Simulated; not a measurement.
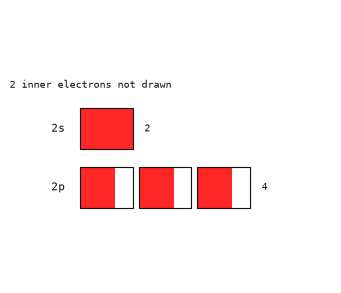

*The outer shells as the input fills them: a box for each of the 2l + 1 orbitals, shaded by the share of the shell that is filled, with the electron count at the right.*

# Run report: F⁺, atomic calculation

System: the fluorine ion F⁺ in the configuration [He] 2s2 2p4 (high spin).
Method: scalar-relativistic Kohn-Sham, r2SCAN, spin-polarised, spherical densities, finite nucleus (the in-house radial solver).

**Input file**
```
Z 9
configuration [He] 2s2 2p4
relativity scalar-relativistic
functional r2scan,r2scan
spin polarised
nucleus finite rms 2.8976 fm
c 137.035999084
```

Energies in input and log are in hartree, lengths in bohr (the nuclear radius in fm).

Hardware: 1 CPU thread, shared host.

The run was one of a batch that the task file lists, launched with:
```bash
python <driver script> task.json out
```

**The program's output**
```
1s      1   1.0000         -25.39890534
2s      1   1.0000          -1.88116787
2p      1   3.0000          -1.13708580
1s      2   1.0000         -25.31960073
2s      2   1.0000          -1.69518721
2p      2   1.0000          -0.94013075
Etot -99.14502435640162
Ekin 99.10342835899866
Encl -232.3953107789859
Eh 43.99241688785666
Exc -9.845558824271041
err 9.367922306058857e-07
it 16
```

**Orbitals**

```
orbital  occupation  energy (eV)  ⟨r⟩ (bohr)  outer maximum (bohr)
  1s up           1     −691.139      0.1764                 0.114
1s down           1     −688.981      0.1757                 0.114
  2s up           1      −51.189      0.9492                 0.747
2s down           1      −46.128      0.9766                 0.759
  2p up           3      −30.942      0.9592                 0.677
2p down           1      −25.582       1.018                 0.702
```

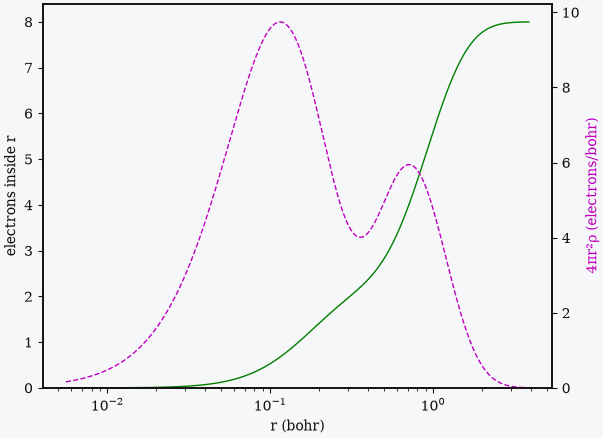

*The number of electrons inside radius r (solid) and the radial density 4πr²ρ (dashed).*

The count levels off at 8 electrons. Half of them lie within 0.709 bohr, 90 % within 1.50 bohr and 99 % within 2.40 bohr. The radial density has a minimum at 0.357 bohr, where the count stands at 2.2; this parts the shells that the density resolves.

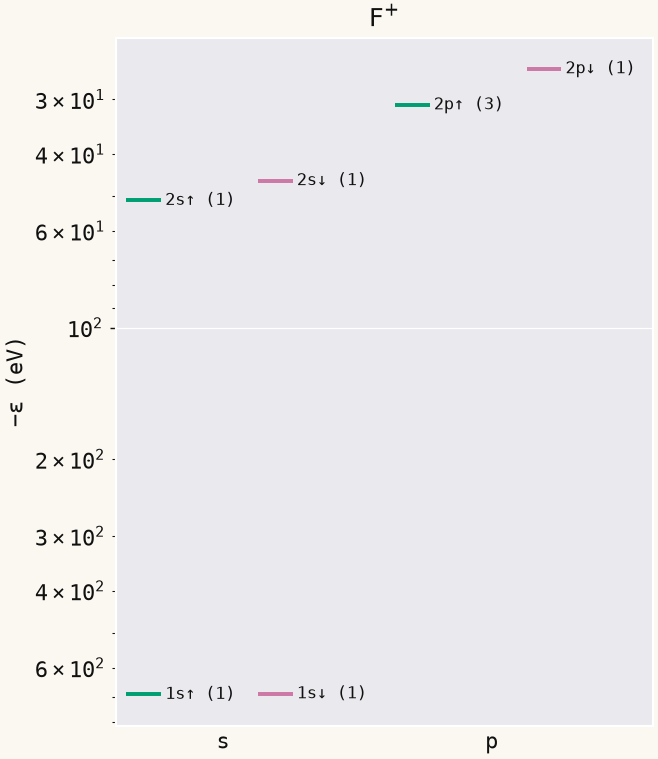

*All occupied levels, on a logarithmic scale of binding energy, are drawn by angular momentum (occupations in brackets, up spins at the left of each column and down spins at the right).*

The highest occupied level is 2p down at −25.6 eV. From the top down the occupied levels run 2p down (−25.6 eV), 2p up (−30.9 eV), 2s down (−46.1 eV), 2s up (−51.2 eV), 1s down (−689.0 eV), 1s up (−691.1 eV). The largest exchange splitting (down less up) among the shells drawn in both spins is that of 2p, 5.36 eV. The measured ionisation energy (NIST) is 35.0 eV; minus the highest level, 25.6 eV, lies 27 % below it, as is usual for a semilocal functional, whose potential decays too fast.

**Results in brief**

```tsv
quantity	value
outcome	converged
total energy	−99.145024 hartree
kinetic energy	99.103428 hartree
electron–nucleus energy	−232.395311 hartree
Hartree energy	43.992417 hartree
exchange–correlation energy	−9.845559 hartree
radius at density 0.001 e/bohr³	2.72 bohr
SCF iterations	16
```

The run behind this took 0.14 s on one thread (processor not recorded).
